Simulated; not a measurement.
## C$_{2}$H$_{7}$AlClF: geometry relaxation

- system: C$_{2}$H$_{7}$AlClF
- method: RKS PBE0-D4/def2-SVP

The input holds or restrains some coordinates. Figures and captions count atoms from 1; the log counts them from 0 in places.

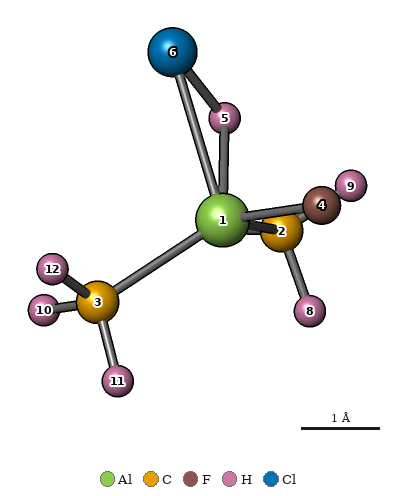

*The input geometry (ball-and-stick view, seen at a tilt; atoms are numbered from 1 in the order of the input). Sticks mark near contacts.*

Bond lengths as drawn: Al–C 1.98 to 2.08 Å, Al–Cl 2.28 Å, Al–F 1.66 Å, Al–H 1.82 Å, Cl–H 1.41 Å and C–H 1.09 to 1.10 Å.

Key numbers

- outcome: converged under the restraints of the input
- total energy: −24005.1260 eV
- mean-field energy: −24004.9171 eV
- dispersion energy: −0.2090 eV
- SCF solution under orbital rotations: stable
- largest force (length of the vector) at the end, held atoms and coordinates included: 1.183 eV/Å
- dipole moment: 2.52 D
- hardware: 8 threads of Arm Neoverse V2, 23 GiB of memory available, shared host
- wall time: 4.3 s (CPU time 28 s)
- peak memory: 0.27 GiB

The input
```yaml
crystal:
  periodic: [false, false, false]
  atoms:
    - {symbol: Al, position_ang: [-0.594500, -0.251900, 0.226400]}
    - {symbol: C, position_ang: [1.154100, 0.385700, 1.151200]}
    - {symbol: C, position_ang: [-0.521500, -0.791700, -1.675700]}
    - {symbol: F, position_ang: [-1.506700, -1.066200, 1.348000]}
    - {symbol: H, position_ang: [-0.213800, 1.426500, 0.824500]}
    - {symbol: Cl, position_ang: [-1.466500, 1.853900, 0.339700]}
    - {symbol: H, position_ang: [1.839500, 1.070000, 0.644100]}
    - {symbol: H, position_ang: [1.692600, -0.571900, 1.166700]}
    - {symbol: H, position_ang: [1.124200, 0.681700, 2.205900]}
    - {symbol: H, position_ang: [0.204900, -0.208500, -2.246300]}
    - {symbol: H, position_ang: [-0.233800, -1.840200, -1.788100]}
    - {symbol: H, position_ang: [-1.478400, -0.687400, -2.196500]}
basis:
  gaussian: {orbitals: def2-SVP}
hamiltonian: {xc: pbe0, dispersion: d4}
relax: {f_tol: 0.04, max_steps: 150, escape_saddle: false, constraints: [{distance: [0, 5]}, {distance: [1, 4]}, {distance: [0, 1]}, {distance: [4, 5]}]}
```

Launched with:
```bash
dft run in.yaml --threads 8 --pin off --events-out ev --progress --plain --max-ram 19148MiB
```

The program's output
```
Functional definition: PBE0
  name "PBE0"
  cite "Adamo & Barone, J. Chem. Phys. 110, 6158 (1999) doi:10.1063/1.478522"
  cite "Perdew, Burke & Ernzerhof, Phys. Rev. Lett. 77, 3865 (1996) doi:10.1103/PhysRevLett.77.3865"
  parent pbe
  parameter a = 0.25
  parameter kappa = 0.804
  parameter beta = 0.06672455060314922
  exchange = (1 - a)*pbe_x(kappa = kappa, mu = beta*pi^2/3) + a*exact_x
  correlation = pbe_c(beta = beta)
1183 factors; integrals over basis functions are off by at most 3.6e-4 eV
mean field evaluation 1: about -23994.7796 eV, gradient 6.7e1 eV
mean field evaluation 2: about -23988.7057 eV, gradient 8.3e1 eV
mean field evaluation 4: about -24004.7892 eV, gradient 3.2e0 eV
mean field evaluation 8: about -24004.8257 eV, gradient 4.0e-2 eV
mean field -24004.82572113 eV, -882.1610741962 hartree, gradient 2.1e-5 eV, S^2 0.000000; 0 other end points of the search recorded, 0 dependent functions left out
the calculation of the forces begins
reference -24004.82575211 eV, -882.1610753347 hartree; 29, 29 occupied and 84, 84 virtual orbitals, 1183 factors
relax step   1: F+E_penalty+E_count = -24005.03306823 eV  Δ(F+E_penalty+E_count) = +0.000e0 eV  max|allowed force component| = 8.588e-1 eV/Å  Δτ_max = 0.0000 Å  (26 SCF iters, accepted)
  distance Al 0 - Cl 5 held at 2.282020 Å   reaction = -1.1841e0 eV/Å
  distance C 1 - H 4 held at 1.749614 Å   reaction = +6.0662e-1 eV/Å
  distance Al 0 - C 1 held at 2.078314 Å   reaction = -2.0461e-3 eV/Å
  distance H 4 - Cl 5 held at 1.409595 Å   reaction = -6.5243e-2 eV/Å
these checks for a lower state are left out or cut short: starts, cluster_reference, orbital_swaps, neighbouring_geometries, increment
1183 factors; integrals over basis functions are off by at most 3.5e-4 eV
mean field evaluation 16: about -24004.8242 eV, gradient 4.9e0 eV
mean field -24004.91142977 eV, -882.1642239307 hartree, gradient 1.1e-5 eV, S^2 0.000000; 0 other end points of the search recorded, 0 dependent functions left out
the calculation of the forces begins
reference -24004.91146059 eV, -882.1642250635 hartree; 29, 29 occupied and 84, 84 virtual orbitals, 1183 factors
relax step   2: F+E_penalty+E_count = -24005.12006312 eV  Δ(F+E_penalty+E_count) = -8.699e-2 eV  max|allowed force component| = 3.791e-1 eV/Å  Δτ_max = 0.1430 Å  (28 SCF iters, accepted)
  distance Al 0 - Cl 5 held at 2.282020 Å   reaction = -9.8291e-1 eV/Å
  distance C 1 - H 4 held at 1.749614 Å   reaction = +3.0561e-1 eV/Å
  distance Al 0 - C 1 held at 2.078314 Å   reaction = +3.2646e-1 eV/Å
  distance H 4 - Cl 5 held at 1.409595 Å   reaction = -3.3735e-1 eV/Å
these checks for a lower state are left out or cut short: starts, cluster_reference, orbital_swaps, neighbouring_geometries, increment
1183 factors; integrals over basis functions are off by at most 3.6e-4 eV
mean field -24004.91605035 eV, -882.1643937339 hartree, gradient 7.5e-6 eV, S^2 0.000000; 0 other end points of the search recorded, 0 dependent functions left out
the calculation of the forces begins
reference -24004.91608119 eV, -882.1643948672 hartree; 29, 29 occupied and 84, 84 virtual orbitals, 1183 factors
relax step   3: F+E_penalty+E_count = -24005.12502166 eV  Δ(F+E_penalty+E_count) = -4.959e-3 eV  max|allowed force component| = 6.577e-2 eV/Å  Δτ_max = 0.0346 Å  (29 SCF iters, accepted)
  distance Al 0 - Cl 5 held at 2.282020 Å   reaction = -9.4496e-1 eV/Å
  distance C 1 - H 4 held at 1.749614 Å   reaction = +3.5414e-1 eV/Å
  distance Al 0 - C 1 held at 2.078314 Å   reaction = +3.3021e-1 eV/Å
  distance H 4 - Cl 5 held at 1.409595 Å   reaction = -3.4279e-1 eV/Å
these checks for a lower state are left out or cut short: starts, cluster_reference, orbital_swaps, neighbouring_geometries, increment
1183 factors; integrals over basis functions are off by at most 3.6e-4 eV
mean field evaluation 32: about -24004.9170 eV, gradient 1.0e-1 eV
mean field -24004.91702502 eV, -882.1644295523 hartree, gradient 7.8e-6 eV, S^2 0.000000; 0 other end points of the search recorded, 0 dependent functions left out
the calculation of the forces begins
reference -24004.91705586 eV, -882.1644306857 hartree; 29, 29 occupied and 84, 84 virtual orbitals, 1183 factors
relax step   4: F+E_penalty+E_count = -24005.12600631 eV  Δ(F+E_penalty+E_count) = -9.846e-4 eV  max|allowed force component| = 3.007e-2 eV/Å  Δτ_max = 0.0229 Å  (29 SCF iters, accepted)
```

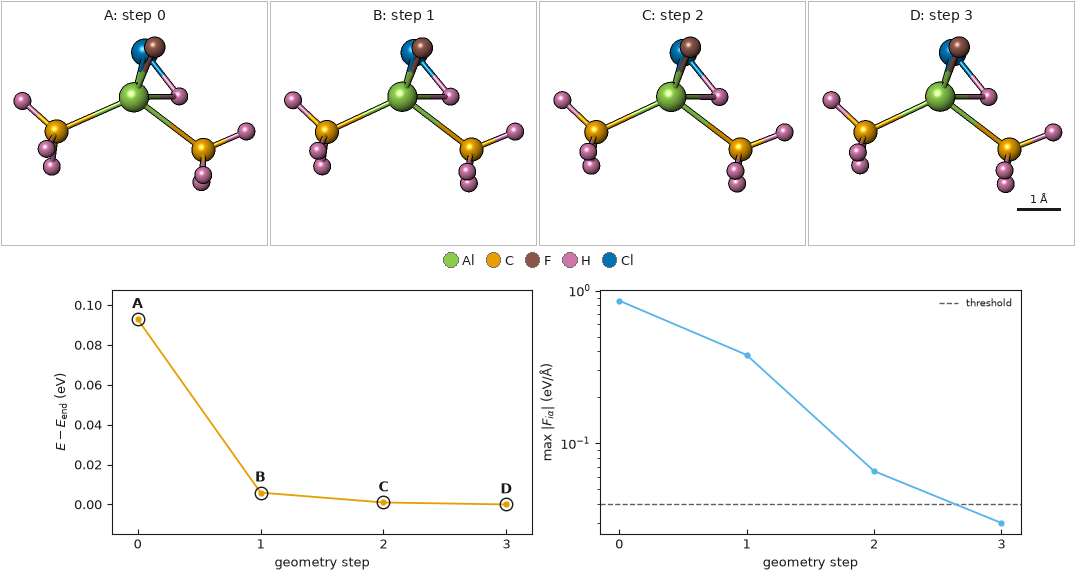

*Frames of the restrained relaxation (ball-and-stick view, seen at a tilt) above the curves, on which the letters mark them (the first geometry is step 0 here and step 1 in the log).*

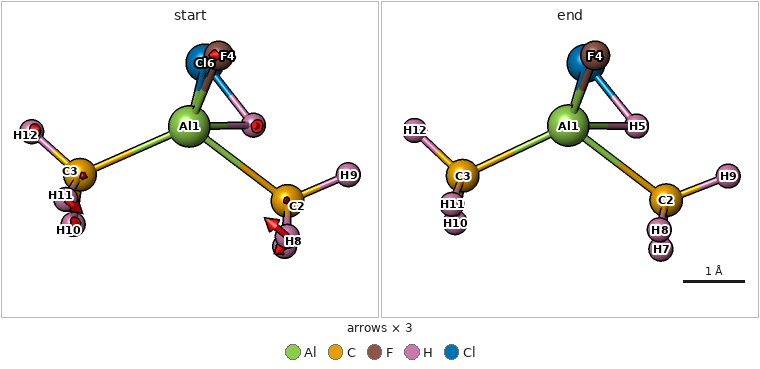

*Before (left) and after (right) the restrained relaxation, at one scale (ball-and-stick view, seen at a tilt). The red arrows give the displacements, magnified 3 times.*

The atom that moves furthest after the best rigid fit is H8 (0.17 Å). Largest moves by element: H 0.17 Å, F 0.08 Å, C 0.05 Å, Cl 0.02 Å, Al 0.02 Å. Among the contacts that change: Al1–H5 1.822 → 1.923 Å, Al1–C3 1.979 → 1.937 Å, Al1–F4 1.659 → 1.677 Å, C2–H8 1.099 → 1.109 Å. Among the angles that change: Al1–C2–H8 98.7° → 90.3°, Al1–Cl6–H5 53.0° → 57.1°, Al1–H5–Cl6 88.9° → 84.9°. Over 3 geometry steps the energy falls by 0.093 eV. Largest force component left free by the constraints: 0.86 eV/Å at the start, 0.03 eV/Å at the end. (Atoms are counted from 1 in the order of the input.)

```
  distance Al 0 - Cl 5 held at 2.282020 Å   reaction = -9.6367e-1 eV/Å
  distance C 1 - H 4 held at 1.749614 Å   reaction = +3.9354e-1 eV/Å
  distance Al 0 - C 1 held at 2.078314 Å   reaction = +3.2343e-1 eV/Å
  distance H 4 - Cl 5 held at 1.409595 Å   reaction = -3.3479e-1 eV/Å
1183 factors; integrals over basis functions are off by at most 3.6e-4 eV
mean field -24004.91702502 eV, -882.1644295523 hartree, gradient 7.8e-6 eV, S^2 0.000000; 1 other end points of the search recorded, 0 dependent functions left out
the calculation of the forces begins
reference -24004.91705586 eV, -882.1644306857 hartree; 29, 29 occupied and 84, 84 virtual orbitals, 1183 factors
Total energy: -24005.12603715 eV, -882.1721106064 hartree
Atom 0 at    -0.614132    -0.246129     0.214839 Å, force     0.630065    -0.787221     0.098647 eV/Å
Atom 1 at     1.135326     0.402345     1.130408 Å, force    -0.560066     0.150917    -0.198461 eV/Å
Atom 2 at    -0.490041    -0.785672    -1.641157 Å, force    -0.000635     0.001310    -0.030072 eV/Å
Atom 3 at    -1.531199    -1.128997     1.306915 Å, force     0.001582     0.007809    -0.003414 eV/Å
Atom 4 at    -0.181107     1.518879     0.844921 Å, force     0.597198    -0.347130     0.182426 eV/Å
Atom 5 at    -1.453360     1.871597     0.351036 Å, force    -0.654543     0.984157    -0.053774 eV/Å
Atom 6 at     1.858505     1.023725     0.578852 Å, force    -0.018497    -0.002367     0.005010 eV/Å
Atom 7 at     1.543303    -0.628332     1.095754 Å, force    -0.003184    -0.003128     0.006830 eV/Å
Atom 8 at     1.144240     0.682971     2.195550 Å, force     0.007914     0.003871    -0.013256 eV/Å
Atom 9 at     0.188837    -0.138895    -2.221055 Å, force    -0.015391    -0.013662     0.005462 eV/Å
Atom 10 at    -0.120299    -1.821077    -1.730069 Å, force    -0.001535     0.015890    -0.000098 eV/Å
Atom 11 at    -1.479972    -0.750417    -2.126095 Å, force     0.017092    -0.010446     0.000702 eV/Å
Dipole moment:     0.353514     0.358131    -0.152051 e Å
```

Trajectory as extended XYZ (Å, eV, eV/Å), 4 frames, from step=1 to step=4
```
12
Properties=species:S:1:pos:R:3:forces:R:3 step=1 energy=-24005.03307
Al   -0.5945   -0.2519    0.2264    0.7665  -1.1713  -0.9185
C     1.1541    0.3857    1.1512   -0.6302   0.3897  -0.1495
C    -0.5215   -0.7917   -1.6757   -0.0226   0.1358   0.6213
F    -1.5067   -1.0662    1.3480   -0.2935  -0.3471   0.3005
H    -0.2138    1.4265    0.8245    0.7373   0.2102   0.3728
Cl   -1.4665    1.8539    0.3397   -0.4697   0.8780  -0.0297
H     1.8395    1.0700    0.6441    0.1115   0.2280  -0.2450
H     1.6926   -0.5719    1.1667   -0.1263  -0.4047  -0.1643
H     1.1242    0.6817    2.2059   -0.1495   0.0911   0.2239
H     0.2049   -0.2085   -2.2463    0.2690   0.2398  -0.1058
H    -0.2338   -1.8402   -1.7881    0.1295  -0.3447   0.0657
H    -1.4784   -0.6874   -2.1965   -0.3219   0.0950   0.0285
12
Properties=species:S:1:pos:R:3:forces:R:3 step=2 energy=-24005.12006
Al   -0.6108   -0.2503    0.2189    0.8276  -0.7496  -0.2885
C     1.1375    0.4038    1.1325   -0.4877   0.0341  -0.1597
C    -0.4988   -0.7929   -1.6523   -0.0074   0.0485   0.1931
F    -1.5030   -1.1253    1.3232   -0.1709  -0.1378   0.1581
H    -0.1877    1.5110    0.8514    0.5905  -0.3035   0.1507
Cl   -1.4528    1.8671    0.3417   -0.6346   0.9691  -0.0285
H     1.8533    1.0534    0.6051   -0.0143  -0.0168  -0.0460
H     1.5772   -0.6200    1.0973   -0.1058   0.1780  -0.0010
H     1.1253    0.6799    2.1986    0.0108  -0.0252   0.0247
H     0.2107   -0.1729   -2.2217    0.0178   0.0341  -0.0143
H    -0.1709   -1.8402   -1.7483    0.0108  -0.0308   0.0191
H    -1.4798   -0.7137   -2.1466   -0.0368  -0.0001  -0.0078
12
Properties=species:S:1:pos:R:3:forces:R:3 step=3 energy=-24005.12502
Al   -0.6094   -0.2506    0.2153    0.6613  -0.7214   0.0257
C     1.1354    0.4051    1.1345   -0.5233   0.1090  -0.1998
C    -0.4931   -0.7895   -1.6443    0.0197   0.0088   0.0173
F    -1.5255   -1.1250    1.3095   -0.0528  -0.0618   0.0595
H    -0.1808    1.5203    0.8428    0.5714  -0.3527   0.1811
Cl   -1.4545    1.8650    0.3471   -0.6460   0.9975  -0.0558
H     1.8515    1.0404    0.5892   -0.0049  -0.0244   0.0029
H     1.5523   -0.6236    1.0885   -0.0082   0.0578   0.0018
H     1.1458    0.6754    2.2029   -0.0156  -0.0050  -0.0341
H     0.1995   -0.1519   -2.2181   -0.0181  -0.0176  -0.0024
H    -0.1404   -1.8308   -1.7349   -0.0025   0.0191  -0.0051
H    -1.4806   -0.7349   -2.1325    0.0189  -0.0093   0.0091
12
Properties=species:S:1:pos:R:3:forces:R:3 step=4 energy=-24005.12601
Al   -0.6141   -0.2461    0.2148    0.6301  -0.7872   0.0986
C     1.1353    0.4023    1.1304   -0.5601   0.1509  -0.1985
C    -0.4900   -0.7857   -1.6412   -0.0006   0.0013  -0.0301
F    -1.5312   -1.1290    1.3069    0.0016   0.0078  -0.0034
H    -0.1811    1.5189    0.8449    0.5972  -0.3471   0.1824
Cl   -1.4534    1.8716    0.3510   -0.6545   0.9842  -0.0538
H     1.8585    1.0237    0.5789   -0.0185  -0.0024   0.0050
H     1.5433   -0.6283    1.0958   -0.0032  -0.0031   0.0068
H     1.1442    0.6830    2.1955    0.0079   0.0039  -0.0133
H     0.1888   -0.1389   -2.2211   -0.0154  -0.0137   0.0055
H    -0.1203   -1.8211   -1.7301   -0.0015   0.0159  -0.0001
H    -1.4800   -0.7504   -2.1261    0.0171  -0.0104   0.0007
```

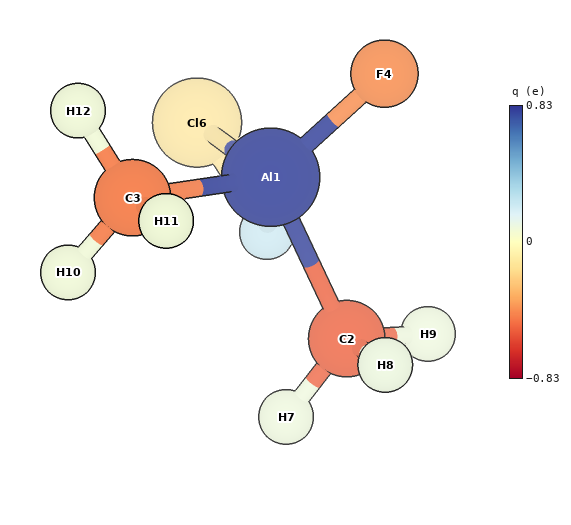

*Mulliken charges, as the colour of each atom (ball-and-stick view, seen at a tilt; atoms are numbered from 1 in the order of the input).*

By element: Al +0.79, C −0.53 to −0.45, F −0.40, H +0.07 to +0.24 and Cl −0.14 e.
